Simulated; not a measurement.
## GaN: single-point calculation

The run: single-point calculation of GaN (8 atoms in the cell). Method and program: DFT r2SCAN, scalar-relativistic, plane waves, PAW, no spin polarisation.

The structure derives from an entry of the Crystallography Open Database. It belongs to a series of runs on one base structure; here: the crystal opened by -0.15 A across the cut. Figures and captions count atoms from 1; the log counts them from 0 in places.

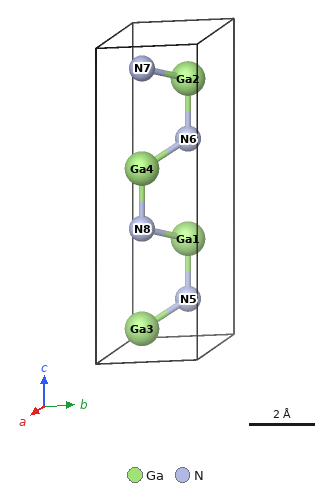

Fig. 1: The structure as given in the input (ball-and-stick view of the cell of the calculation, set on other vectors, seen slightly off an axis; atoms are numbered from 1 in the order of the input). An atom can appear more than once, as a periodic image. Near neighbours in the periodic cell (some may lie outside the picture): Ga has 4 N at 1.79 to 1.95 Å; N has 4 Ga at 1.79 to 1.95 Å.

### The input
```yaml
crystal:
  lattice:
    - [-3.1799996605, 0.0, 0.0]
    - [-1.5899998302, -2.75396049, 0.0]
    - [0.0, 0.0, 10.182]
  atoms:
    - { symbol: Ga, position: [0.3333333333, 0.3333333333, 0.6659177961] }
    - { symbol: Ga, position: [0.3333333333, 0.3333333333, 0.1585518562] }
    - { symbol: Ga, position: [0.6666666667, 0.6666666667, 0.9196007661] }
    - { symbol: Ga, position: [0.6666666667, 0.6666666667, 0.4122348262] }
    - { symbol: "N", position: [0.3333333333, 0.3333333333, 0.8561800236] }
    - { symbol: "N", position: [0.3333333333, 0.3333333333, 0.3488140837] }
    - { symbol: "N", position: [0.6666666667, 0.6666666667, 0.0951311137] }
    - { symbol: "N", position: [0.6666666667, 0.6666666667, 0.6024970536] }
basis:
  ecutwfc: 500
kpoints:
  mp_grid: { grid: [10, 10, 3] }
hamiltonian:
  xc: r2scan
scf:
  occupations: { method: gaussian, width: 0.05 }
output:
  forces: true
  stress: true
  eigenvalues: true
  write_density: true
  write_potential: true
  elf: true
  volumetric_format: npy
```

Run on 2 threads of Oxide Virtual Turin-like (Zen 5), 32 GiB of memory available, shared host.

Launched with:
```bash
dft run input.yaml --threads 2 --pin off --max-ram 5120MiB --backend cpu --events-out ev --progress --plain --runs-dir out
```

### The program's output
```
Engine: dft, x86_64-unknown-linux-gnu
Pseudopotentials: kind: paw
Pseudopotential: Ga, paw, valence charge 13, recommended cutoff 500 eV (meta_gga), Ga.paw
Pseudopotential: N, paw, valence charge 5, recommended cutoff 500 eV (meta_gga), N.paw
Functional definition: r2SCAN
  parameter k0 = 0.174
  parameter k1 = 0.065
  parameter a1 = 4.9479
  exchange = r2scan_x(k0 = k0, k1 = k1, a1 = a1)
  correlation = r2scan_c
Crystal: 8 atoms, lattice volume = 89.170 Å³
Basis set: ecut = 500 eV, 2251 PW (Γ), exchange–correlation on 96×96×300 points (64 copies of the dense FFT grid, shifted against one another)
Bands: 44, of which v1, the nominal top of the filled ones, is band 36 counted from 1 (35 counted from 0)
Symmetry: 6 space group operations
Space group: P3m1 (ITA 156), of the structure as read, at distance tolerance 4.5e-5 Å
k-points: 36 of 300 (time reversal used)
Non-local potential: Ga, projectors of the file, l = 0: 2, l = 1: 2, l = 2: 3, l = 3: 1
Non-local potential: N, projectors of the file, l = 0: 2, l = 1: 2, l = 2: 1
PAW form: soft (Blöchl's): semilocal exchange-correlation on the pseudo side does not see the compensation charge
PAW frozen core: Ga, regenerated for the run's functional (the file was generated under x = pbe(κ = 0.804, μ = 0.2195149727645171), c = pbe(β = 0.06672455060314922))
PAW frozen core: N, regenerated for the run's functional (the file was generated under x = pbe(κ = 0.804, μ = 0.2195149727645171), c = pbe(β = 0.06672455060314922))
PAW one-centre angular grid: Ga, 590 points (default); XC on 160 Gauss nodes
PAW one-centre angular grid: N, 302 points (default); XC on 160 Gauss nodes
Initial density: superposition of atomic densities (neutral atoms: chi_scale 0, normalization atom), corrected by the library's trained network
Initial wavefunctions: pseudopotential atomic-orbital guess
Functional: x = r2scan, c = r2scan; τ floored in thin density (d = 2e-4 eV/Å³)
SCF iter   1: F=—  HF=-16705.171325 eV  |F-HF|=—  |Δ(HF+E_count)|=         —  Δρ=1.26e-2  dr2=5.48e-2  dr2_τ=4.15e-1  ethr=1.77e-3  ⟨swp⟩=6.2  Hψ=5914  notcnv=0  defer=3
preconditioner: auto → Resta (q_TF=auto, 2.633 Å⁻¹)  ε∞=4.5  [insulator: Δε(μ)=2.379 eV  Ē_g=17.782 eV  σ=0.050 eV  W_gap=1.00  n_scr=38 (ndim 8)  ℏωp=33.4 eV  f_vac=0.008  D(μ)=0.00/eV (n_scr^D=0)  ε∞_Penn≈4.5]
SCF iter   2: F=—  HF=-16705.306303 eV  |F-HF|=—  |Δ(HF+E_count)|=   1.35e-1  Δρ=5.93e-3  dr2=1.93e-2  dr2_τ=6.63e-4  ethr=7.62e-5  ⟨swp⟩=2.0  Hψ=3331  notcnv=0  defer=125
SCF iter   3: F=—  HF=-16705.305095 eV  |F-HF|=—  |Δ(HF+E_count)|=   1.21e-3  Δρ=3.76e-3  dr2=5.45e-3  dr2_τ=1.76e-4  ethr=2.68e-5  ⟨swp⟩=3.0  Hψ=2860  notcnv=0  defer=125
SCF iter   4: F=—  HF=-16705.305136 eV  |F-HF|=—  |Δ(HF+E_count)|=   4.12e-5  Δρ=4.91e-4  dr2=1.41e-4  dr2_τ=1.79e-5  ethr=7.57e-6  ⟨swp⟩=1.0  Hψ=1459  notcnv=0  defer=125
SCF iter   5: F=—  HF=-16705.305151 eV  |F-HF|=—  |Δ(HF+E_count)|=   1.50e-5  Δρ=1.50e-4  dr2=1.04e-5  dr2_τ=1.37e-6  ethr=1.96e-7  ⟨swp⟩=2.0  Hψ=2755  notcnv=0  defer=125
SCF iter   6: F=—  HF=-16705.305163 eV  |F-HF|=—  |Δ(HF+E_count)|=   1.17e-5  Δρ=6.07e-5  dr2=3.48e-6  dr2_τ=2.71e-7  ethr=1.45e-8  ⟨swp⟩=2.2  Hψ=2676  notcnv=0  defer=125
SCF iter   7: F=—  HF=-16705.305162 eV  |F-HF|=—  |Δ(HF+E_count)|=   5.03e-7  Δρ=1.92e-5  dr2=2.92e-7  dr2_τ=1.47e-8  ethr=4.83e-9  ⟨swp⟩=2.0  Hψ=2206  notcnv=0  defer=125
SCF iter   8: F=-16705.305162 eV  HF=-16705.305162 eV  |F-HF|=2.18e-8  |Δ(HF+E_count)|=   2.32e-8  Δρ=6.18e-6  dr2=3.12e-8  dr2_τ=2.30e-9  ethr=1.39e-10  ⟨swp⟩=13.7  Hψ=11109  notcnv=0
SCF 1 converged in 8 iterations: F = -16705.305162 eV  dr2 = 3.12e-8
  greatest PAW one-centre occupation: 0.995 electrons in one spin orbital (limit 2), on the Ga atom at site 2 (counted from 0), in its partial waves of l = 2
```

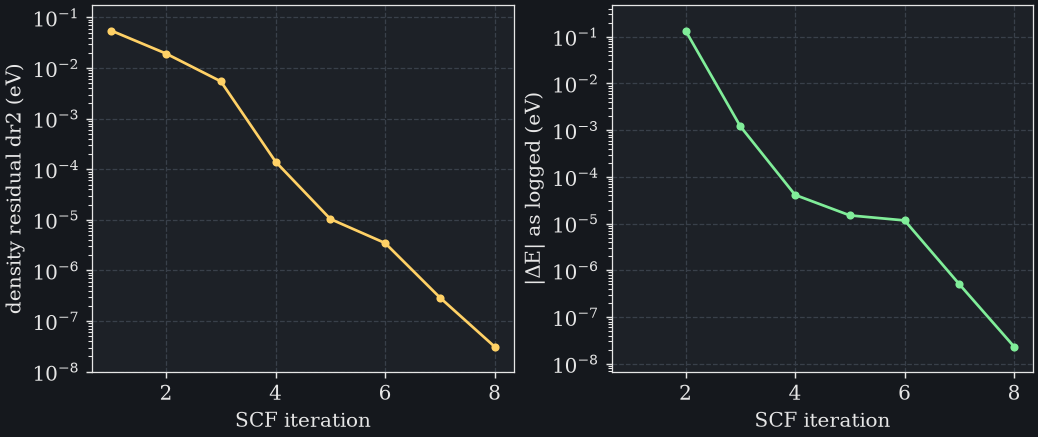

Fig. 2: Convergence of the self-consistent field: density residual dr2 and size of the energy change against the SCF iteration. The residual falls at every step.

```
SCF converged after 8 iterations
Free energy (F): -16705.305162 eV
Harris-Foulkes:  -16705.305162 eV  (|F-HF|=2.18e-8)
Internal energy: -16705.305162 eV  (E = F + TS)
E sigma→0 (E₀):  -16705.305162 eV
Fermi energy:    11.070034 eV
--- Per-component energies (eV) ---
  E_band       = -40.166809
  E_kinetic    = 992.697016
  E_local      = -7768.299030  (includes V_loc(G=0)·N_el)
  E_nonlocal   = 1906.295389
  E_hartree    = 3591.539528
  E_xc         = -488.572504
  E_vxc        = -576.567686  (∫ρ·V_xc dr)
  E_paw        = -8549.163364  (= ΣΔE_a)
  E_vpaw       = -1808.813996  (= ΣTr[D̂ρ^β])
  E_aug_tail   = -0.000096  (compensation charges beyond the density's cutoff)
  E_vtau       = 31.437534  (kinetic-family band-sum trace: ∫τ·v_τ [+ j·A + Jᵃ·Aᵃ] dr)
  E_ewald      = -6387.071563
  E_core_change = -2.730538  (= ΣΔE_core)
  E_smearing   = -0.000000  (= −TS)
  E_closure    = -0.000000  (closes the sum)
  Σ components = -16705.305162   (vs F -16705.305162, Δ=0.00e0)
--- Forces (eV/Å), atoms counted from 1 ---
  atom   1  Ga    -0.00000000     0.00000000     0.03064458
  atom   2  Ga    -0.00000000     0.00000000     0.35978615
  atom   3  Ga    -0.00000000    -0.00000000    -3.06785220
  atom   4  Ga     0.00000000     0.00000000     0.03691334
  atom   5  N     -0.00000000    -0.00000000    -0.20685504
  atom   6  N      0.00000000     0.00000000    -0.03624145
  atom   7  N      0.00000000     0.00000000     2.91384680
  atom   8  N     -0.00000000     0.00000000    -0.03019026
  max |Σ_I F_I| component: 5.19e-5 eV/Å
--- Stress (GPa, compression-positive) ---
        1.128941       0.000000       0.000000
        0.000000       1.128941      -0.000000
        0.000000      -0.000000      13.009073
  P = ⅓ Tr σ = 5.0890 GPa (50.890 kbar)
--- Band table (eV; the first three rows and the last of 36) ---
  k-point 0: bands = ["-7.3894", "-6.6904", "-6.4191", "-6.0402", "-4.3488", "-4.3488", "-4.2362", "-4.1327", "-4.1327", "-4.0101", "-4.0101", "-3.9495", "-3.9495", "-3.8650", "-3.8650", "-3.8257", "-3.7759", "-3.7759", "-3.6786", "-3.6276", "-3.6276", "-3.5682", "-3.5682", "-2.4600", "2.4236", "5.7507", "5.9924", "8.4908", "8.4908", "9.0919", "9.0919", "9.3185", "9.3185", "9.7591", "9.8591", "9.8591", "12.2803", "14.4460", "14.6586", "14.8414", "18.9039", "19.3420", "20.0940", "20.2747"]
  k-point 1: bands = ["-7.3582", "-6.8045", "-6.3324", "-6.0468", "-4.3488", "-4.3488", "-4.2406", "-4.1329", "-4.1329", "-4.0099", "-4.0099", "-3.9489", "-3.9489", "-3.9484", "-3.8654", "-3.8654", "-3.7764", "-3.7764", "-3.6275", "-3.6275", "-3.5681", "-3.5681", "-3.3364", "-2.7409", "2.9550", "4.2881", "7.5031", "8.5241", "8.5241", "8.9512", "8.9512", "8.9900", "9.4805", "9.4805", "9.8047", "9.8047", "12.9213", "13.9298", "14.6481", "14.8981", "19.1470", "19.6066", "20.0388", "20.2637"]
  k-point 2: bands = ["-7.3001", "-6.6216", "-6.3548", "-6.0074", "-4.3308", "-4.3308", "-4.2218", "-4.1238", "-4.1217", "-4.0194", "-4.0027", "-3.9351", "-3.9339", "-3.8650", "-3.8476", "-3.8111", "-3.7736", "-3.7725", "-3.6473", "-3.6275", "-3.6080", "-3.5675", "-3.5356", "-2.3939", "2.5691", "5.7164", "5.9354", "7.8133", "8.2848", "8.5599", "8.7769", "8.9283", "9.0799", "9.1591", "9.6543", "9.7685", "13.0280", "14.9654", "15.1309", "15.3860", "18.5186", "18.8009", "19.4857", "19.8778"]
  k-point 35: bands = ["-6.5041", "-6.0007", "-5.8268", "-5.7134", "-4.2653", "-4.1535", "-4.1278", "-4.0734", "-3.9850", "-3.9216", "-3.8850", "-3.8723", "-3.8418", "-3.7920", "-3.7560", "-3.7054", "-3.6923", "-3.6522", "-3.6315", "-3.5866", "-2.4318", "-2.2892", "-2.1140", "-1.9558", "3.3940", "3.6420", "3.9357", "4.1053", "4.6448", "5.0591", "6.3069", "6.6703", "6.9916", "7.3862", "7.6955", "8.1450", "15.8069", "16.5733", "17.0622", "17.6941", "18.0453", "18.3587", "18.6153", "18.7241"]
```

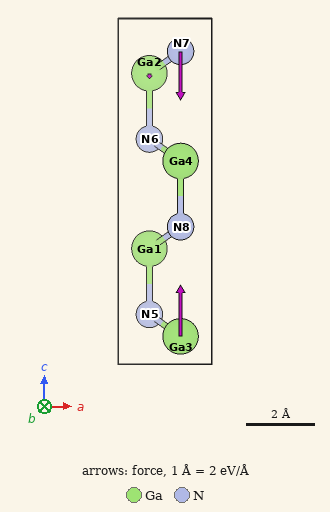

Fig. 3: Forces on the atoms as pink arrows (ball-and-stick view of the cell of the calculation, set on other vectors, along the b axis; atoms are numbered from 1 in the order of the input); the smallest are left out. The largest act on Ga3 (3.07 eV/Å); N7 (2.91 eV/Å). The geometry is not a stationary point of this energy.

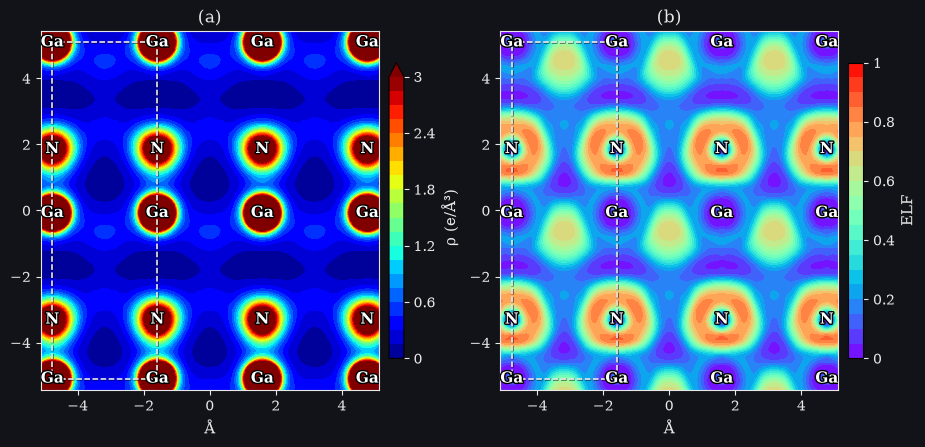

Fig. 4: (a) valence electron density; (b) ELF on the (010) plane of the conventional cell. Atoms in the plane: Ga and N. Ga–N (1.79 Å): ρ is about 0.99 e/Å³ halfway; the ELF is about 0.55 at the midpoint. Ga–N (1.94 Å): ρ at the midpoint is about 0.79 e/Å³; the ELF is about 0.50 at the midpoint. Away from the nuclei the density in this plane falls to 0.05 e/Å³ at its lowest. In a PAW calculation such maps are meaningful between the atoms, not at the nuclei.

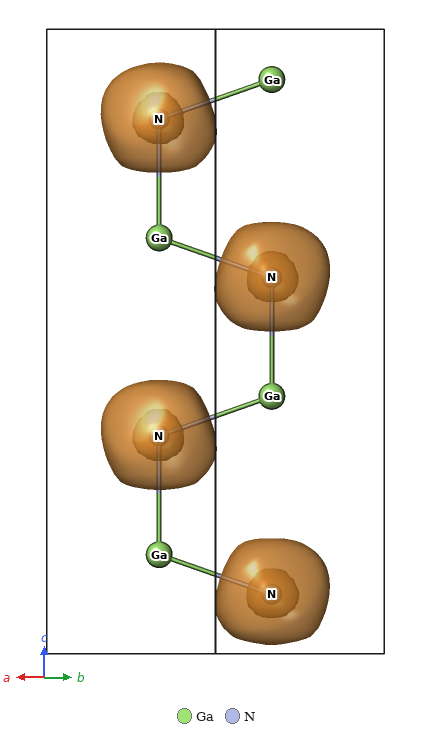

Fig. 5: Isosurface of the ELF at 0.65 (orange), seen along [110]. Only the valence region is drawn (cores and ρ < 0.01 e/Å³ removed). Sticks mark near contacts. The outline is the cell set on symmetry axes. Values along the shortest contacts: Ga–N (1.79 Å): the ELF is about 0.55 at the midpoint. Ga–N (1.94 Å): the ELF is about 0.50 at the midpoint.

### Summary

```json
{"quantity": "outcome", "value": "converged"}
{"quantity": "space group (tolerance 0.01 Å)", "value": "P3m1 (156)"}
{"quantity": "electrons treated", "value": "72"}
{"quantity": "free energy", "value": "−16705.3052 eV"}
{"quantity": "Fermi energy", "value": "11.070 eV"}
{"quantity": "gap on the k-point mesh", "value": "2.42 eV"}
{"quantity": "pressure", "value": "5.09 GPa"}
{"quantity": "largest force (length of the vector)", "value": "3.068 eV/Å"}
{"quantity": "wall time", "value": "14 s (CPU time 27 s)"}
{"quantity": "peak memory", "value": "0.59 GiB"}
```
